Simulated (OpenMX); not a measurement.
Consider WS$_{2}$.

Input

```
System.CurrrentDirectory             ./
System.Name                          WS2
DATA.PATH                            ./DFT_DATA13
level.of.stdout                      1
level.of.fileout                     1
Species.Number                       2
<Definition.of.Atomic.Species
  W   W7.0-s3p2d2            W_PBE13
  S   S7.0-s2p2d1            S_PBE13
Definition.of.Atomic.Species>

<Hubbard.U.values
  W   1s 0.0 2s 0.0 3s 0.0 1p 0.0 2p 0.0 1d 7.0 2d 0.0
  S   1s 0.0 2s 0.0 1p 0.0 2p 0.0 1d 0.0
Hubbard.U.values>

Atoms.Number                         3
Atoms.SpeciesAndCoordinates.Unit     Ang
<Atoms.SpeciesAndCoordinates
    1  W     0.0000000000    0.0000000000    0.0000000000   6.000  6.000     0.00    0.00    0.00    0.00  0  off
    2  S     0.0000000000    0.0000000001   10.7426899999   3.000  3.000     0.00    0.00    0.00    0.00  0  off
    3  S     0.0000000000    0.0000000001   13.8730469999   3.000  3.000     0.00    0.00    0.00    0.00  0  off
Atoms.SpeciesAndCoordinates>

Atoms.UnitVectors.Unit               Ang
<Atoms.UnitVectors
     1.5790000000    0.9116360751    6.1633333333
    -1.5790000000    0.9116360751    6.1633333333
     0.0000000000   -1.8232721501    6.1633333333
Atoms.UnitVectors>

scf.XcType                           GGA-PBE
scf.SpinPolarization                 nc
scf.SpinOrbit.Coupling               on
scf.Hubbard.U                        on
scf.Hubbard.Occupation               full
scf.ElectronicTemperature            580.226
scf.energycutoff                     400.0
scf.maxIter                          120
scf.EigenvalueSolver                 band
scf.Kgrid                            7 7 7
scf.Mixing.Type                      rmm-diis
scf.Init.Mixing.Weight               0.05
scf.Min.Mixing.Weight                0.001
scf.Max.Mixing.Weight                0.3
scf.Mixing.History                   8
scf.Mixing.StartPulay                20
scf.criterion                        1.0e-7
MD.Type                              nomd
```

Run with:

```sh
openmx WS2.dat -nt 1 > WS2.std
```

Below, planes, directions and counts refer to the conventional cell (a = 3.16 Å, b = 3.16 Å, c = 18.49 Å, α = 90.00°, β = 90.00°, γ = 120.00°).

Space group R3m; not relaxed (largest force 0.8 eV/Å).

These are results of OpenMX Kohn-Sham DFT of a periodic cell, PBE, DFT+U, spin-orbit coupling, OpenMX 2013 PBE set (OpenMX), not measurements.

**Predict the valence pseudo-density between the atoms.**

W–S (2.39 Å): ρ at the midpoint is about 0.6 e/Å³.

**Does the calculation give a band gap?**

It is gapped, with a Kohn–Sham gap of 1.3 eV on the k-point mesh, an upper bound to the gap of this method.

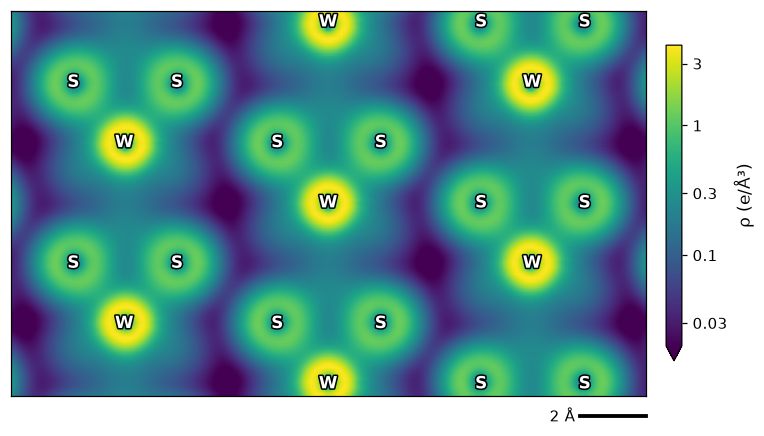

Computed valence pseudo-density on the (110) plane of the conventional cell. 

Core electrons are replaced by pseudopotentials, and the valence fields are smoothed inside the atomic spheres.

The PBE+U single point with spin-orbit coupling behind this (3 atoms in its input) took 10 min (wall time) on one thread of Intel Xeon Platinum 8488C (Sapphire Rapids). The host was shared, so the time is rough.
